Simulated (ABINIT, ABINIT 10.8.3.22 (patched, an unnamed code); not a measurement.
**Ca2H6Os (Fm-3m): one start, several treatments of the self-energy**

How much does the gap of Ca2H6Os (Fm-3m) depend on the approximation to the self-energy?

Calculated with ABINIT 10.8.3.22 (patched build); PBEsol and many-body steps on it, plane waves.

### Step 1. Starting point

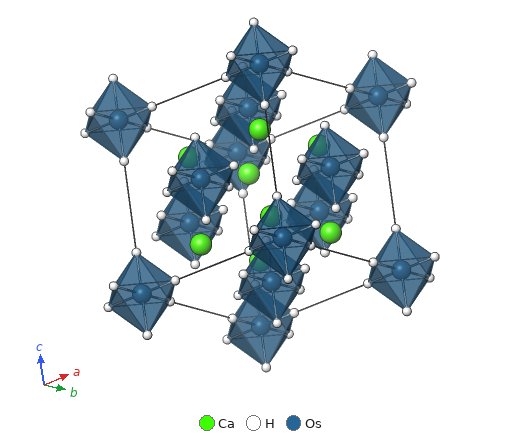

The starting structure, seen from a free direction (calcium green, hydrogen white, osmium blue). This picture shows the conventional cell, with its axes. Some periodic images of atoms are drawn too.

Structure file:

```cif
data_structure
_symmetry_space_group_name_H-M 'P 1'
_symmetry_Int_Tables_number 1
_cell_length_a 5.1121
_cell_length_b 5.1121
_cell_length_c 5.1121
_cell_angle_alpha 60.000
_cell_angle_beta 60.000
_cell_angle_gamma 60.000
_cell_volume 94.47
loop_
_atom_site_label
_atom_site_type_symbol
_atom_site_fract_x
_atom_site_fract_y
_atom_site_fract_z
_atom_site_occupancy
Ca1 Ca 0.25000 0.25000 0.25000 1
Ca2 Ca 0.75000 0.75000 0.75000 1
H3 H 0.76282 0.23718 0.23718 1
H4 H 0.23718 0.76282 0.76282 1
H5 H 0.23718 0.76282 0.23718 1
H6 H 0.76282 0.23718 0.76282 1
H7 H 0.23718 0.23718 0.76282 1
H8 H 0.76282 0.76282 0.23718 1
Os9 Os 0.00000 0.00000 0.00000 1
```

The cell and positions are those that the Materials Project relaxed with its own functionals (PBE, PBE+U or r2SCAN), kept fixed. Spin-orbit coupling is left out unless a step names it.

### Step 2. Empty states on the mesh, 2×2×2 mesh, 190 bands

This step: ABINIT 10.8.3.22 (patched build); DFT, PBEsol, plane waves, norm-conserving pseudopotentials.

The sums over transitions need many empty states on a uniform mesh; this step solves for them.

The input, run.abi:

```
acell 3*1.0 Angstrom
rprim 
  0.000000000000 3.614821300000 3.614821300000
  3.614821300000 0.000000000000 3.614821300000
  3.614821300000 3.614821300000 0.000000000000
ntypat 3
znucl 20 1 76
natom 9
typat 1 1 2 2 2 2 2 2 3
xred 
  0.250000000000 0.250000000000 0.250000000000
  0.750000000000 0.750000000000 0.750000000000
  0.762819760000 0.237180240000 0.237180240000
  0.237180240000 0.762819760000 0.762819760000
  0.237180240000 0.762819760000 0.237180240000
  0.762819760000 0.237180240000 0.762819760000
  0.237180240000 0.237180240000 0.762819760000
  0.762819760000 0.762819760000 0.237180240000
  0.000000000000 0.000000000000 0.000000000000
pp_dirpath "pseudos"
pseudos "Ca.upf, H.upf, Os.upf"
ecut 33
ngkpt 2 2 2
nshiftk 1
shiftk 0 0 0
kptopt 1
chksymbreak 0
iscf -2
irdden 1
istwfk *1
nband 190
nbdbuf 16
tolwfr 1e-09
nstep 60
prtvol 0
indata_prefix "in"
outdata_prefix "out"
tmpdata_prefix "tmp"
```

Launch:

```console
$ abinit run.abi > log
```

Numbers of over 12 decimals in the logs are rounded to 6 here.

Output:

```text
.Version 10.8.3.22 of ABINIT. v10.8.2 released Aug 2026.

 Symmetries : space group Fm -3 m (#225); Bravais cF (face-center cubic)
[... echo of the input left out ...]
== DATASET  1 ==================================================================
-   mpi_nproc: 1, omp_nthreads: -1 (-1 if OMP is not activated)

--- !DatasetInfo
iteration_state: {dtset: 1, }
dimensions: {natom: 9, nkpt: 3, mband: 190, nsppol: 1, nspinor: 1, nspden: 1, mpw: 5817, }
cutoff_energies: {ecut:  33.0, pawecutdg:  -1.0, }
[...]
2.69139    2.69139    2.69139    2.72850    2.72850    2.72850    2.73674    2.73674
   2.73674    2.89049    2.89049    2.89050    2.90652    2.90653    2.90653    2.94158
   2.94176    2.94229    2.96615    2.96661    2.97020    2.97800
 prteigrs : prtvol=0 or 1, do not print more k-points.

== END DATASET(S) ==============================================================
================================================================================

 -outvars: echo values of variables after computation  --------
            nband         190
             nkpt           3
          spgroup         225
 [... the other variables as echoed above ...]

 Calculation completed.
```

Run time: 2.7 min. Hardware: 1 MPI rank of Intel Xeon Platinum 8559C (Emerald Rapids), shared host; peak memory 0.13 GiB.

This step gave:

* gap: 2.604 eV
* k of the valence top: 0.5, 0.5, 0
* k of the conduction bottom: 0.5, 0.5, 0
* least direct gap: 2.604 eV
* k points computed: 3
* lowest point of the top converged band, above the valence top: 69.6299 eV

On this mesh the gap is 2.604 eV.

The density comes from a self-consistent run that is not shown.

### Step 3. Screening, 2×2×2 mesh, 83 bands, screening to 114.3 eV

The RPA dielectric matrix is built and inverted for each q.

This step: RPA screening on PBEsol, plane waves, norm-conserving pseudopotentials.

Edit run.abi of step 2 so:

```diff
@@ -27,10 +27,11 @@
 chksymbreak 0
-iscf -2
-irdden 1
 istwfk *1
-nband 190
-nbdbuf 16
-tolwfr 1e-09
-nstep 60
-prtvol 0
+occopt 1
+irdwfk 1
+optdriver 3
+nband 83
+ecuteps 4.2
+inclvkb 2
+awtr 1
+symchi 1
 indata_prefix "in"
```

Launch:

```console
$ abinit run.abi > log
```

Output:

```text
.Version 10.8.3.22 of ABINIT. v10.8.2 released Aug 2026.

 Symmetries : space group Fm -3 m (#225); Bravais cF (face-center cubic)
[... echo of the input left out ...]
== DATASET  1 ==================================================================
-   mpi_nproc: 1, omp_nthreads: -1 (-1 if OMP is not activated)

--- !DatasetInfo
iteration_state: {dtset: 1, }
dimensions: {natom: 9, nkpt: 3, mband: 83, nsppol: 1, nspinor: 1, nspden: 1, mpw: 5817, }
cutoff_energies: {ecut:  33.0, pawecutdg:  -1.0, }
electrons: {nelect:   4.20000000E+01, charge:   0.00000000E+00, occopt:   1.00000000E+00, tsmear:   1.00000000E-02, }

 SCREENING: Calculation of the susceptibility and dielectric matrices

 Based on a program developped by R.W. Godby, V. Olevano, G. Onida, and L. Reining.
 Incorporated in ABINIT by V. Olevano, G.-M. Rignanese, and M. Torrent.
.Using double precision arithmetic ; gwpc =  8

[... cell and pseudopotentials left out ...]
--------------------------------------------------------------------------------

 ==== K-mesh for the wavefunctions ====
 Number of points in the irreducible wedge :     3
[... list of points left out ...]
 Together with 48 symmetry operations and time-reversal symmetry
 yields     8 points in the full Brillouin Zone.

 ==== Q-mesh for the screening function ====
 Number of points in the irreducible wedge :     3
[... list of points left out ...]
 Together with 48 symmetry operations and time-reversal symmetry
 yields     8 points in the full Brillouin Zone.

 setmesh: FFT mesh size selected  =    36x   36x   36
          total number of points  =        46656

 vcoul_init : cutoff-mode = AUXILIARY_FUNCTION
 q-points for optical limit:   1
     1)      0.000010    0.000020    0.000030

- screening: taking advantage of time-reversal symmetry
- Maximum band index for partially occupied states nbvw = 21
- Remaining bands to be divided among processors   nbcw = 62
- Number of bands treated by each node ~62

 Number of electrons calculated from density =   42.0000; Expected =   42.0000
 average of density, n =  0.065881
 r_s =    1.5360
 omega_plasma =   24.7592 [eV]

 calculating chi0 at frequencies [eV] :
  1    0.000000E+00    0.000000E+00
  2    0.000000E+00    2.475921E+01

--------------------------------------------------------------------------------
  q-point number  1        q = ( 0.000000, 0.000000, 0.000000) [r.l.u.]
--------------------------------------------------------------------------------
[... chi0 elements left out ...]
 For q-point:  0.000010 0.000020 0.000030
  dielectric constant =   4.7287
  dielectric constant without local fields =   5.7233

  Average fulfillment of the sum rule on Im[epsilon] for q-point    1 :     53.43  [%]
[... wings left out ...]
  q-point number  2        q = ( 0.500000, 0.000000, 0.000000) [r.l.u.]
--------------------------------------------------------------------------------
[... chi0 elements left out ...]
  Average fulfillment of the sum rule on Im[epsilon] for q-point    2 :     61.84  [%]

 [... 1 further q-points ...]
```

Elapsed: 32 s, on 1 MPI rank; peak memory 0.39 GiB.

Numbers from this step:

```
ε∞ with local fields, on this mesh, along the program's q direction : 4.729
the same without local fields                                       : 5.723
plasma frequency                                                    : 24.76 eV
plane waves in the screening matrix                                 : 259
```

Local fields lower ε∞ by 17 %. On a Γ-centred mesh this coarse the value itself is usually too large, while a short band sum pulls it down.

### Step 4. G0W0, Godby-Needs plasmon pole

The self-energy is evaluated for the states that the input lists, and the levels follow from it, in one-shot runs by the linearised quasiparticle equation.

This step: G0W0 on PBEsol, plane waves, norm-conserving pseudopotentials.

Edit run.abi of step 3 so:

```diff
@@ -30,8 +30,17 @@
 irdwfk 1
-optdriver 3
+optdriver 4
 nband 83
+gwcalctyp 0
+ecutsigx 33
+symsigma 1
+nkptgw 2
+kptgw 
+  0.5000000000 0.5000000000 0.0000000000
+  0.0000000000 0.0000000000 0.0000000000
+bdgw 
+  20 23
+  19 23
 ecuteps 4.2
-inclvkb 2
-awtr 1
-symchi 1
+irdscr 1
+ppmodel 1
 indata_prefix "in"
```

Launch:

```console
$ abinit run.abi > log
```

Output:

```text
.Version 10.8.3.22 of ABINIT. v10.8.2 released Aug 2026.

 Symmetries : space group Fm -3 m (#225); Bravais cF (face-center cubic)
[... echo of the input left out ...]
== DATASET  1 ==================================================================
-   mpi_nproc: 1, omp_nthreads: -1 (-1 if OMP is not activated)

--- !DatasetInfo
iteration_state: {dtset: 1, }
dimensions: {natom: 9, nkpt: 3, mband: 83, nsppol: 1, nspinor: 1, nspden: 1, mpw: 5817, }
cutoff_energies: {ecut:  33.0, pawecutdg:  -1.0, }
electrons: {nelect:   4.20000000E+01, charge:   0.00000000E+00, occopt:   1.00000000E+00, tsmear:   1.00000000E-02, }

 SIGMA: Calculation of the GW corrections

 Based on a program developped by R.W. Godby, V. Olevano, G. Onida, and L. Reining.
 Incorporated in ABINIT by V. Olevano, G.-M. Rignanese, and M. Torrent.
.Using double precision arithmetic ; gwpc =  8

[... cell and pseudopotentials left out ...]
--------------------------------------------------------------------------------

 ==== K-mesh for the wavefunctions ====
 Number of points in the irreducible wedge :     3
[... list of points left out ...]
 Together with 48 symmetry operations and time-reversal symmetry
 yields     8 points in the full Brillouin Zone.

 ==== Q-mesh for screening function ====
 Number of points in the irreducible wedge :     3
[... list of points left out ...]
 Together with 48 symmetry operations and time-reversal symmetry
 yields     8 points in the full Brillouin Zone.

 vcoul_init : cutoff-mode = AUXILIARY_FUNCTION
 q-points for optical limit:   1
     1)      0.000010    0.000020    0.000030
 setmesh: FFT mesh size selected  =    50x   50x   50
          total number of points  =       125000

 Number of electrons calculated from density =   42.0000; Expected =   42.0000
 average of density, n =  0.065881
 r_s =    1.5360
 omega_plasma =   24.7592 [eV]

 === KS Band Gaps ===
  >>>> For spin  1
   Minimum direct gap =   2.6043 [eV], located at k-point      :   0.5000  0.5000  0.0000
   Fundamental gap    =   2.6043 [eV], Top of valence bands at :   0.5000  0.5000  0.0000
                                       Bottom of conduction at :   0.5000  0.5000  0.0000
 SIGMA fundamental parameters:
 PLASMON POLE MODEL  1
 number of plane-waves for SigmaX                 5817
 number of plane-waves for SigmaC and W            259
 number of plane-waves for wavefunctions          5817
 number of bands                                    83
 number of independent spin polarizations            1
 number of spinorial components                      1
 number of k-points in IBZ                           3
 number of q-points in IBZ                           3
 number of symmetry operations                      48
 number of k-points in BZ                            8
 number of q-points in BZ                            8
 number of frequencies for dSigma/dE                 9
 frequency step for dSigma/dE [eV]                0.25
 number of omega for Sigma on real axis              0
 max omega for Sigma on real axis  [eV]           0.00
 zcut for avoiding poles [eV]                     0.10

 EPSILON^-1 parameters (SCR file):
 dimension of the eps^-1 matrix on file            259
 dimension of the eps^-1 matrix used               259
 number of plane-waves for wavefunctions          5817
 number of bands                                    83
 number of q-points in IBZ                           3
 number of frequencies                               2
 number of real frequencies                          1
 number of imag frequencies                          1

 matrix elements of self-energy operator (all in [eV])

 Perturbative Calculation

--- !SelfEnergy_ee
iteration_state: {dtset: 1, }
kpoint     : [   0.500,    0.500,    0.000, ]
spin       : 1
KS_gap     :    2.604
QP_gap     :    3.834
Delta_QP_KS:    1.230
data: !SigmaeeData |
     Band     E0 <VxcDFT>   SigX SigC(E0)      Z dSigC/dE  Sig(E)    E-E0       E
       20   4.616 -17.054 -19.640   3.181   0.799  -0.252 -16.579   0.475   5.091
       21   4.616 -17.054 -19.640   3.181   0.799  -0.252 -16.579   0.475   5.091
       22   7.221 -13.746  -8.661  -3.030   0.829  -0.206 -12.042   1.705   8.925
       23   8.171 -12.329  -6.155  -3.738   0.831  -0.203 -10.304   2.025  10.196

--- !SelfEnergy_ee
iteration_state: {dtset: 1, }
kpoint     : [   0.000,    0.000,    0.000, ]
spin       : 1
KS_gap     :    4.543
QP_gap     :    6.528
Delta_QP_KS:    1.985
data: !SigmaeeData |
     Band     E0 <VxcDFT>   SigX SigC(E0)      Z dSigC/dE  Sig(E)    E-E0       E
       19   4.447 -16.649 -19.388   3.180   0.798  -0.252 -16.297   0.352   4.799
       20   4.447 -16.649 -19.388   3.180   0.798  -0.252 -16.297   0.352   4.799
       21   4.447 -16.649 -19.388   3.180   0.798  -0.252 -16.297   0.352   4.799
       22   8.990 -14.735  -8.063  -3.825   0.821  -0.218 -12.398   2.338  11.327
       23   8.990 -14.735  -8.063  -3.825   0.821  -0.218 -12.398   2.338  11.327

== END DATASET(S) ==============================================================
================================================================================

 -outvars: echo values of variables after computation  --------
           etotal      0.0000000000E+00
            nband          83
             nkpt           3
          spgroup         225
 [... the other variables as echoed above ...]

 Calculation completed.
```

Run time: 16 s. Hardware: 1 MPI rank; peak memory 0.32 GiB.

Numbers from this step:

| Item | Value |
| --- | --- |
| G0W0 gap on the points computed | 3.834 eV |
| starting gap on the mesh | 2.604 eV |
| k of the valence top | 0.5, 0.5, 0 |
| k of the conduction bottom | 0.5, 0.5, 0 |
| Z at the valence top | 0.799 |
| Z at the conduction bottom | 0.829 |
| least direct G0W0 gap on the computed points | 3.834 eV |

The gap on the mesh goes from 2.60 eV to 3.83 eV, a correction of +1.23 eV.

### Step 5. G0W0, von der Linden-Horsch plasmon pole

Edit run.abi of step 4 so:

```diff
@@ -44,3 +44,3 @@
 irdscr 1
-ppmodel 1
+ppmodel 3
 indata_prefix "in"
```

Launch:

```console
$ abinit run.abi > log
```

Output:

```text
.Version 10.8.3.22 of ABINIT. v10.8.2 released Aug 2026.

 Symmetries : space group Fm -3 m (#225); Bravais cF (face-center cubic)
[... echo of the input left out ...]
== DATASET  1 ==================================================================
-   mpi_nproc: 1, omp_nthreads: -1 (-1 if OMP is not activated)

--- !DatasetInfo
iteration_state: {dtset: 1, }
dimensions: {natom: 9, nkpt: 3, mband: 83, nsppol: 1, nspinor: 1, nspden: 1, mpw: 5817, }
cutoff_energies: {ecut:  33.0, pawecutdg:  -1.0, }
electrons: {nelect:   4.20000000E+01, charge:   0.00000000E+00, occopt:   1.00000000E+00, tsmear:   1.00000000E-02, }

 SIGMA: Calculation of the GW corrections

 Based on a program developped by R.W. Godby, V. Olevano, G. Onida, and L. Reining.
 Incorporated in ABINIT by V. Olevano, G.-M. Rignanese, and M. Torrent.
.Using double precision arithmetic ; gwpc =  8

[... cell and pseudopotentials left out ...]
--------------------------------------------------------------------------------

 ==== K-mesh for the wavefunctions ====
 Number of points in the irreducible wedge :     3
[... list of points left out ...]
 Together with 48 symmetry operations and time-reversal symmetry
 yields     8 points in the full Brillouin Zone.

 ==== Q-mesh for screening function ====
 Number of points in the irreducible wedge :     3
[... list of points left out ...]
 Together with 48 symmetry operations and time-reversal symmetry
 yields     8 points in the full Brillouin Zone.

 vcoul_init : cutoff-mode = AUXILIARY_FUNCTION
 q-points for optical limit:   1
     1)      0.000010    0.000020    0.000030
 setmesh: FFT mesh size selected  =    50x   50x   50
          total number of points  =       125000

 Number of electrons calculated from density =   42.0000; Expected =   42.0000
[...]
number of omega for Sigma on real axis              0
 max omega for Sigma on real axis  [eV]           0.00
 zcut for avoiding poles [eV]                     0.10

 EPSILON^-1 parameters (SCR file):
 dimension of the eps^-1 matrix on file            259
 dimension of the eps^-1 matrix used               259
 number of plane-waves for wavefunctions          5817
 number of bands                                    83
 number of q-points in IBZ                           3
 number of frequencies                               2
 number of real frequencies                          1
 number of imag frequencies                          1

 matrix elements of self-energy operator (all in [eV])

 Perturbative Calculation

--- !SelfEnergy_ee
iteration_state: {dtset: 1, }
kpoint     : [   0.500,    0.500,    0.000, ]
spin       : 1
KS_gap     :    2.604
QP_gap     :    3.898
Delta_QP_KS:    1.294
data: !SigmaeeData |
     Band     E0 <VxcDFT>   SigX SigC(E0)      Z dSigC/dE  Sig(E)    E-E0       E
       20   4.616 -17.054 -19.640   3.020   0.860  -0.163 -16.681   0.373   4.990
       21   4.616 -17.054 -19.640   3.020   0.860  -0.163 -16.681   0.373   4.990
       22   7.221 -13.746  -8.661  -3.188   0.879  -0.138 -12.079   1.667   8.888
[...]
--- !SelfEnergy_ee
iteration_state: {dtset: 1, }
kpoint     : [   0.000,    0.000,    0.000, ]
spin       : 1
KS_gap     :    4.543
QP_gap     :    6.743
Delta_QP_KS:    2.200
data: !SigmaeeData |
     Band     E0 <VxcDFT>   SigX SigC(E0)      Z dSigC/dE  Sig(E)    E-E0       E
[...]
22   8.990 -14.735  -8.063  -3.896   0.874  -0.144 -12.308   2.427  11.417
       23   8.990 -14.735  -8.063  -3.896   0.874  -0.144 -12.308   2.427  11.417

== END DATASET(S) ==============================================================
================================================================================

 -outvars: echo values of variables after computation  --------
           etotal      0.0000000000E+00
            nband          83
             nkpt           3
          spgroup         225
 [... the other variables as echoed above ...]

 Calculation completed.
```

It took 7.3 s on 1 MPI rank; peak memory 0.31 GiB.

Numbers from this step:

| Quantity | Value |
| --- | --- |
| G0W0 gap on the points computed | 3.898 eV |
| starting gap on the mesh | 2.604 eV |
| k of the valence top | 0.5, 0.5, 0 |
| k of the conduction bottom | 0.5, 0.5, 0 |
| Z at the valence top | 0.86 |
| Z at the conduction bottom | 0.879 |
| least direct G0W0 gap on the computed points | 3.898 eV |

Against G0W0 in ABINIT (2×2×2 mesh, 83 bands, screening to 114.3 eV, Godby-Needs plasmon pole), the gap moves by +0.064 eV.

### Step 6. G0W0, Engel-Farid plasmon pole

Edit run.abi of step 5 so:

```diff
@@ -44,3 +44,3 @@
 irdscr 1
-ppmodel 3
+ppmodel 4
 indata_prefix "in"
```

Launch:

```console
$ abinit run.abi > log
```

Output:

```text
.Version 10.8.3.22 of ABINIT. v10.8.2 released Aug 2026.

 Symmetries : space group Fm -3 m (#225); Bravais cF (face-center cubic)
[... echo of the input left out ...]
== DATASET  1 ==================================================================
-   mpi_nproc: 1, omp_nthreads: -1 (-1 if OMP is not activated)

--- !DatasetInfo
iteration_state: {dtset: 1, }
dimensions: {natom: 9, nkpt: 3, mband: 83, nsppol: 1, nspinor: 1, nspden: 1, mpw: 5817, }
cutoff_energies: {ecut:  33.0, pawecutdg:  -1.0, }
[...]
Band     E0 <VxcDFT>   SigX SigC(E0)      Z dSigC/dE  Sig(E)    E-E0       E
[...]
22   8.990 -14.735  -8.063  -3.771   0.829  -0.206 -12.329   2.406  11.396
       23   8.990 -14.735  -8.063  -3.771   0.829  -0.206 -12.329   2.406  11.396

== END DATASET(S) ==============================================================
================================================================================

 -outvars: echo values of variables after computation  --------
           etotal      0.0000000000E+00
            nband          83
             nkpt           3
          spgroup         225
 [... the other variables as echoed above ...]

 Calculation completed.
```

Elapsed: 7.2 s, on 1 MPI rank; peak memory 0.32 GiB.

This step gave:

```
G0W0 gap on the points computed              : 3.874 eV
starting gap on the mesh                     : 2.604 eV
k of the valence top                         : 0.5, 0.5, 0
k of the conduction bottom                   : 0.5, 0.5, 0
least direct G0W0 gap on the computed points : 3.874 eV
```

Against G0W0 in ABINIT (2×2×2 mesh, 83 bands, screening to 114.3 eV, Godby-Needs plasmon pole), the gap moves by +0.040 eV.

(Part 1 of 2 ends here.)

[Paths, hosts, dates, memory and timing lines, banners, echoed tables and standing remarks are left out of the program output.]

[Logs are printed without paths, hosts, clocks, repeated set-up lines and the standing remarks that a program may print on its own settings, such as how far it seeks lower states.]

[Runs of the session that timed out or met a known fault of the program may be left out.]

[Hosts, paths, dates, database ids (printed as entryN), source tags and the programs' standing remarks are cut or masked in the printed files.]

[G0W0 gaps are taken among the corrected bands and points alone; a level outside them can change the order at an edge.]

[Where the unnamed code stands beside ABINIT at settings called matched, ABINIT's density can come from a denser mesh and the files from another edition; pairs whose starting gaps differed by over 0.03 eV were left out, so agreement reads better than it is.]
